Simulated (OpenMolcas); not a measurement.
**Run report: SiH₃F, single-point calculation**

SiH₃F, computed with B2PLYP/STO-3G, RKS (OpenMolcas 26.06).

The geometry comes from this level: PBE0-D4/def2-TZVP.

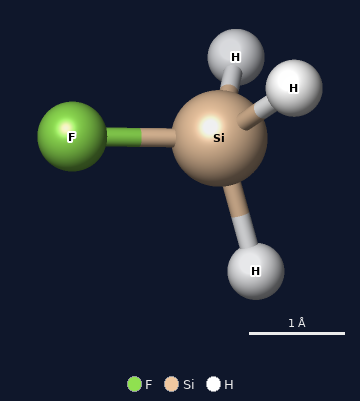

Figure 1. The input geometry (ball-and-stick view, seen at a tilt). Bond lengths as drawn: F–Si 1.60 Å and H–Si 1.48 Å.

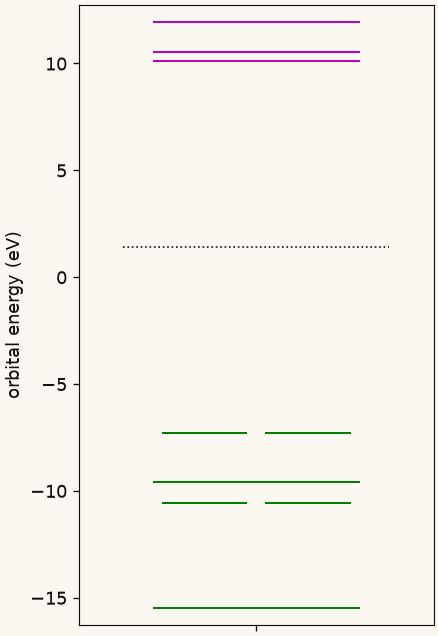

Figure 2. Orbital energies near the frontier; the dotted line parts filled from empty levels, and levels within 0.02 eV of each other stand side by side. Highest filled −7.30 eV, lowest empty 10.11 eV, 17.41 eV apart.

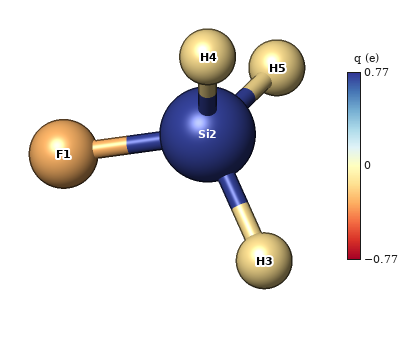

Figure 3. Mulliken charges, as the colour of each atom (ball-and-stick view, seen at a tilt; atoms are numbered from 1 in the order of the input). By element: F −0.29, Si +0.74 and H −0.15 e.

The input that produced these results follows, with the program's output.

Input
```
* FH3Si Kohn-Sham DFT
>>> EXPORT MOLCAS_PRINT=2
&GATEWAY
BasLib = $CurrDir
Coord = geom.xyz
Basis = STO-3G
Group = NoSym
&SEWARD
GridInput
Grid=UltraFine
End of Grid
&SCF
KSDFT = B2PLYP_SCF
Thresholds = 1e-10 1e-07 1e-07 1e-05
PrOrbitals = 1 1
&MBPT2
Frozen = 6
```

File geom.xyz
```
5

F     -1.274600     0.162800     0.858000
Si     0.043300    -0.019300    -0.030700
H     -0.367800    -0.192600    -1.443700
H      0.768600    -1.217900     0.451600
H      0.880500     1.193400     0.123400
```

Command:
```bash
export MOLCAS_MEM=1860
pymolcas mol.input > mol.log
```

Output
```
--- Start Module: gateway ---

                                              &GATEWAY

                       available to each process: 1.9 GB of memory, 1 thread

 Basis Set     1 Label: F.STO-3G
 Basis set is read from library:.
 basistype.tbl is not found

 Basis Set     2 Label: SI.STO-3G
 Basis set is read from library:.
 basistype.tbl is not found

 Basis Set     3 Label: H.STO-3G
 Basis set is read from library:.
 basistype.tbl is not found

++    Symmetry information:
      ---------------------

                    Character Table for C1

                             E
                    a        1  x, y, xy, Rz, z, xz, Ry, yz, Rx, I
--

++    Basis set information:
      ----------------------

      Basis set label: F.STO-3G.........

      Electronic valence basis set:
      ------------------
      Associated Effective Charge   9.000000 au
      Associated Actual Charge      9.000000 au
      Nuclear Model: Point charge

      Shell  nPrim  nBasis  Cartesian Spherical Contaminant
         s       6       2        X
         p       3       1        X

      Basis set label: SI.STO-3G.........

      Electronic valence basis set:
      ------------------
      Associated Effective Charge  14.000000 au
      Associated Actual Charge     14.000000 au
      Nuclear Model: Point charge

      Shell  nPrim  nBasis  Cartesian Spherical Contaminant
         s       9       3        X
         p       6       2        X

      Basis set label: H.STO-3G.........

      Electronic valence basis set:
      ------------------
      Associated Effective Charge   1.000000 au
      Associated Actual Charge      1.000000 au
      Nuclear Model: Point charge

      Shell  nPrim  nBasis  Cartesian Spherical Contaminant
         s       3       1        X
--

++    Molecular structure info:
      -------------------------

                    ************************************************
                    **** Cartesian Coordinates / bohr, angstrom ****
                    ************************************************

     Center  Label                x              y              z                     x              y              z
        1      F1              -2.408645       0.307647       1.621385             -1.274600       0.162800       0.858000
        2      SI2              0.081825      -0.036472      -0.058015              0.043300      -0.019300      -0.030700
        3      H3              -0.695041      -0.363961      -2.728198             -0.367800      -0.192600      -1.443700
        4      H4               1.452444      -2.301497       0.853400              0.768600      -1.217900       0.451600
        5      H5               1.663904       2.255199       0.233192              0.880500       1.193400       0.123400

                    ***************************************
                    *    InterNuclear Distances / bohr    *
                    ***************************************

               1 F1            2 SI2           3 H3            4 H4            5 H5
    1 F1       0.000000
    2 SI2      3.023449        0.000000
    3 H3       4.722961        2.800116        0.000000
    4 H4       4.722864        2.799931        4.603649        0.000000
    5 H5       4.722890        2.799916        4.603743        4.603570        0.000000

                    *******************************************
                    *    InterNuclear Distances / angstrom    *
                    *******************************************

               1 F1            2 SI2           3 H3            4 H4            5 H5
    1 F1       0.000000
    2 SI2      1.599940        0.000000
    3 H3       2.499284        1.481757        0.000000
    4 H4       2.499232        1.481660        2.436146        0.000000
    5 H5       2.499246        1.481652        2.436196        2.436104        0.000000

                    **************************************
                    *    Valence Bond Angles / degree    *
                    **************************************
                          Atom centers                 Phi
                      3 H3       2 SI2      4 H4       110.59
                      3 H3       2 SI2      5 H5       110.59
                      4 H4       2 SI2      5 H5       110.59
--

            Nuclear Potential Energy             63.04280721 au

--- Stop Module: gateway /rc=_RC_ALL_IS_WELL_ ---

--- Start Module: seward ---

                                              &SEWARD

                       available to each process: 1.9 GB of memory, 1 thread

               SEWARD will generate:
                  Multipole Moment integrals up to order  2
                  Kinetic Energy integrals
                  Nuclear Attraction integrals (point charge)
                  One-Electron Hamiltonian integrals
                  Velocity integrals
                  Orbital angular momentum around ( -0.8206   0.0882   0.5505 )
                  Velocity quadrupole around ( -0.8206   0.0882   0.5505 )
                  Two-Electron Repulsion integrals

                   Integrals are discarded if absolute value <: 1.00E-14
                   Integral cutoff threshold is set to       <: 1.00E-16

            Nuclear Potential Energy             63.04280721 au

      Basis set specifications :
      Symmetry species         a
      Basis functions           17

--- Stop Module: seward /rc=_RC_ALL_IS_WELL_ ---

--- Start Module: scf ---

                                                &SCF

                       available to each process: 1.9 GB of memory, 1 thread

 ###############################################################################
 ###     Minimized-density-differences option turned off!                    ###
 ###############################################################################
++    Input section:
      --------------

      Header of the integral files:

      Cartesian coordinates in angstrom:
      -----------------------------------------------------
      No.  Label        X            Y            Z
      -----------------------------------------------------
       1   F1        -1.27460000   0.16280000   0.85800000
       2   SI2        0.04330000  -0.01930000  -0.03070000
       3   H3        -0.36780000  -0.19260000  -1.44370000
       4   H4         0.76860000  -1.21790000   0.45160000
       5   H5         0.88050000   1.19340000   0.12340000
      -----------------------------------------------------
      Nuclear repulsion energy =   63.04280721
--

++    Orbital specifications:
      -----------------------

      Symmetry species               1
                                     a
      Frozen orbitals                0
      Occupied orbitals             13
      Secondary orbitals             4
      Deleted orbitals               0
      Total number of orbitals      17
      Number of basis functions     17
--

      Molecular charge                           0.000

      Numerical integration parameters
      --------------------------------
      Radial quadrature type:                         MHL
      Size of radial grid:                            99
      Lebedev angular grid:                           41
      Angular grid pruned with the crowding factor:  1.00E+10
                                 and fading factor:  1.00E+01
      Screening threshold for integral computation:   1.00E-11
      Radial quadrature accuracy:                     1.00E-25
      Maximum batch size:                             128
      AO values are stored on disk
      The same grid will be used for all iterations.

      DFT functional specifications
      -----------------------------
      Using Libxc version: 6.2.2
      Please cite the following reference:
      S. Lehtola, C. Steigemann, M. J.T. Oliveira, and M. A.L. Marques.,  SoftwareX 7, 1–5 (2018) doi:10.1016/j.softx.2017.11.002

      * Becke 88
        - A. D. Becke.,  Phys. Rev. A 38, 3098 (1988) doi:10.1103/PhysRevA.38.3098
      * Lee, Yang & Parr
        - C. Lee, W. Yang, and R. G. Parr.,  Phys. Rev. B 37, 785 (1988) doi:10.1103/PhysRevB.37.785
        - B. Miehlich, A. Savin, H. Stoll, and H. Preuss.,  Chem. Phys. Lett. 157, 200 (1989) doi:10.1016/0009-2614(89)87234-3

++    Optimization specifications:
      ----------------------------

      SCF Algorithm: Conventional
      D(i)-D(i-1) density differences are used
      Number of density matrices in core                 5
      Maximum number of NDDO SCF iterations            400
      Maximum number of HF SCF iterations              400
      Threshold for SCF energy change             1.00E-10
      Threshold for density matrix                1.00E-07
      Threshold for Fock matrix                   1.00E-07
      Threshold for linear dependence             1.00E-09
      Threshold at which DIIS is turned on        1.50E-01
      Maximum depth in the DIIS procedure                5
      Maximum depth in the BFGS Hessian update          30
      Threshold at which QNR/C2DIIS is turned on  7.50E-02
      Threshold for Norm(delta) (QNR/C2DIIS)      1.00E-05
      All orbitals punched on: SCFORB
--

      Input vectors read from INPORB
      Orbital file label: *Guess orbitals

++ Convergence information
                                   B2PLYP_SCF iterations: Energy and convergence statistics

Iter     Tot. B2PLYP_SCF One-elec.       Two-elec.     Energy      Max Dij or  Max Fij      DNorm      TNorm      AccCon     Time
         Energy          Energy          Energy        Change      Delta Norm                                                in Sec.
   1  -385.808410636  -679.930437170   231.079219324   0.00E+00    6.27E-01*   1.82E-01*    7.41E+00   7.59E+01   None         0.
   2  -385.990714932  -679.568202625   230.534680484  -1.82E-01*   2.25E-01*   1.06E-01*    2.42E+00   7.61E+01   EDIIS        0.
   3  -386.028111174  -680.031114579   230.960196196  -3.74E-02*   1.61E-01*   4.96E-02*    1.12E+00   7.60E+01   EDIIS        0.
   4  -386.036417432  -679.751035069   230.671810428  -8.31E-03*   6.21E-02*   2.77E-02*    5.60E-01   7.60E+01   EDIIS        0.
   5  -386.038616029  -679.922289495   230.840866256  -2.20E-03*   2.17E-03*   8.38E-03*    2.90E-01   7.60E+01   c2DIIS       0.
   6  -386.039322612  -679.864742125   230.782612305  -7.07E-04*   5.04E-04*   1.88E-04*    1.14E-02   7.60E+01   QNRc2DIIS    0.
   7  -386.039323085  -679.864391445   230.782261152  -4.73E-07*   1.84E-04*   4.78E-05*    3.02E-03   7.60E+01   QNRc2DIIS    0.
   8  -386.039323120  -679.864423456   230.782293127  -3.58E-08*   1.01E-05*   6.50E-06*    1.13E-03   7.60E+01   QNRc2DIIS    0.
   9  -386.039323121  -679.864380784   230.782250454  -2.20E-10*   6.19E-07    3.25E-07*    5.72E-05   7.60E+01   QNRc2DIIS    0.
  10  -386.039323121  -679.864380240   230.782249910  -9.66E-13    5.94E-08    3.25E-08     3.39E-06   7.60E+01   QNRc2DIIS    0.

       Convergence after  10 Iterations
--

 *****************************************************************************************************************************
 *                                             SCF/KS-DFT Program, Final results                                             *
 *                                                       Final Results                                                       *
 *****************************************************************************************************************************

::    Total KS-DFT energy                            -386.0393231206
      One-electron energy                            -679.8643802397
      Two-electron energy                             230.7822499098
      Nuclear repulsion energy                         63.0428072092
      Kinetic energy (interpolated)                   380.2685861389
      Virial theorem                                    1.0151754239
      Total spin, S(S+1)                                0.0000000000
      Total spin, S                                     0.0000000000
      Max non-diagonal density matrix element           0.0000000697
      Max non-diagonal Fock matrix element              0.0000000013

      All orbitals with orbital energies smaller than  E(LUMO)+0.5 are printed

++    Molecular orbitals:
      -------------------

      Title: RKS-DFT orbitals

      Molecular orbitals for symmetry species 1: a

          Orbital            1         2         3         4         5         6         7         8         9        10
          Energy          -66.4950  -24.9327   -5.4866   -3.6737   -3.6717   -3.6717   -1.2073   -0.5691   -0.3884   -0.3884
          Occ. No.          2.0000    2.0000    2.0000    2.0000    2.0000    2.0000    2.0000    2.0000    2.0000    2.0000

          Orbital           11        12        13        14        15        16        17
          Energy           -0.3525   -0.2683   -0.2682    0.3717    0.3878    0.4387    0.4388
          Occ. No.          2.0000    2.0000    2.0000    0.0000    0.0000    0.0000    0.0000

--

++    Molecular charges:
      ------------------

      Mulliken charges per centre and basis function type
      ---------------------------------------------------

                F1      SI2     H3      H4      H5
      1s       3.9593  5.1738  1.1490  1.1490  1.1490
      2px      1.6093  2.6163  0.0000  0.0000  0.0000
      2pz      1.7882  2.7028  0.0000  0.0000  0.0000
      2py      1.9312  2.7720  0.0000  0.0000  0.0000
      Total    9.2881 13.2649  1.1490  1.1490  1.1490

      N-E     -0.2881  0.7351 -0.1490 -0.1490 -0.1490

      Total electronic charge=   26.000000

      Total            charge=   -0.000000
--

++    Molecular properties:
      ---------------------

      Charge (e):
                      =   -0.0000
      Dipole Moment (debye):
      Origin of the operator (angstrom)=   -0.4343    0.0467    0.2913
                   X=  6.6430E-01               Y= -9.1654E-02               Z= -4.4778E-01           Total=  8.0636E-01
      Quadrupole Moment (debye*angstrom):
      Origin of the operator (angstrom)=   -0.4343    0.0467    0.2913
                  XX= -1.8315E+01              XY=  9.4163E-02              XZ=  4.5928E-01              YY= -1.7647E+01
                  YZ= -6.3528E-02              ZZ= -1.7943E+01
      In traceless form (debye*angstrom)
                  XX= -5.1962E-01              XY=  1.4124E-01              XZ=  6.8892E-01              YY=  4.8240E-01
                  YZ= -9.5293E-02              ZZ=  3.7217E-02
--

--- Stop Module: scf /rc=_RC_ALL_IS_WELL_ ---
--- Module scf spent 2 seconds ---

--- Start Module: mbpt2 ---

                                               &MBPT2

                       available to each process: 1.9 GB of memory, 1 thread

 ###############################################################################
 ###    WARNING: MP2 implementation intended for RHF references only         ###
 ###############################################################################
MBPT2 WARNING: Reference function according to RunFile:KS-DFT
I'll assume you know what you're doing and continue

WARNING!
Default frozen orbitals as non valence orbitals is overwritten by user input.
Default values:   3

      Cartesian coordinates in angstrom:
      -----------------------------------------------------
      No.  Label        X            Y            Z
      -----------------------------------------------------
       1   F1        -1.27460000   0.16280000   0.85800000
       2   SI2        0.04330000  -0.01930000  -0.03070000
       3   H3        -0.36780000  -0.19260000  -1.44370000
       4   H4         0.76860000  -1.21790000   0.45160000
       5   H5         0.88050000   1.19340000   0.12340000
      -----------------------------------------------------
      Nuclear repulsion energy =   63.04280721

      Contents of RUNFILE file:
      -------------------------

      Symmetry species                           1
                                                 a
      Number of basis functions                 17
      Frozen occupied orbitals                   6
      Active occupied orbitals                   7
      Active external orbitals                   4
      Deleted external orbitals                  0

      Reference numbers of frozen occupied orbitals according to the original input sequence
      symmetry species 1                        1  2  3  4  5  6

      Energies of the active occupied orbitals

      symmetry species 1                    -1.207320     -0.569076     -0.388391     -0.388376     -0.352543
                                            -0.268251     -0.268245

      Energies of the active external orbitals

      symmetry species 1                     0.371699      0.387778      0.438731      0.438774

      ********************************************************************************************************
      *                                               Results                                                *
      ********************************************************************************************************

 Conventional algorithm used...

       SCF energy                           =     -386.0393231206 a.u.
       Second-order correlation energy      =       -0.0762322174 a.u.

       Total energy                         =     -386.1155553380 a.u.
       Reference weight ( Cref**2 )         =        0.95448

::    Total MBPT2 energy                             -386.1155553380

       Zeroth-order energy (E0)             =     -159.7045932151 a.u.

       Shanks-type energy S1(E)             =     -386.1155810226 a.u.

       Data processing and timing information:

       Section                                              time(sec)
                                                          CPU  Elapsed

      Input data processing                              0.04      0.04
      Transformation of integrals                        0.00      0.01
      MBPT2 calculations (BJAI)                          0.00      0.00
      Total MBPT2 calculations                           0.04      0.05

--- Stop Module: mbpt2 /rc=_RC_ALL_IS_WELL_ ---

.##################.
.# Happy landing! #.
.##################.

    Timing: Wall=4.10 User=2.88 System=1.17
```

Key numbers

- outcome: converged
- total energy: −386.059906 hartree
- SCF energy: −386.039323 hartree
- correlation energy: −0.076232 hartree
- basis functions: 17
- HOMO: −7.30 eV
- LUMO: 10.11 eV
- dipole moment: 0.81 debye
- hardware: 1 thread of AMD EPYC (Zen 3), 64 GiB of memory available, shared host
- wall time: 4.5 s
- peak memory: 0.37 GiB

Also noted for this run: the program prints the second-order term unscaled; the energy takes 0.27 of it.
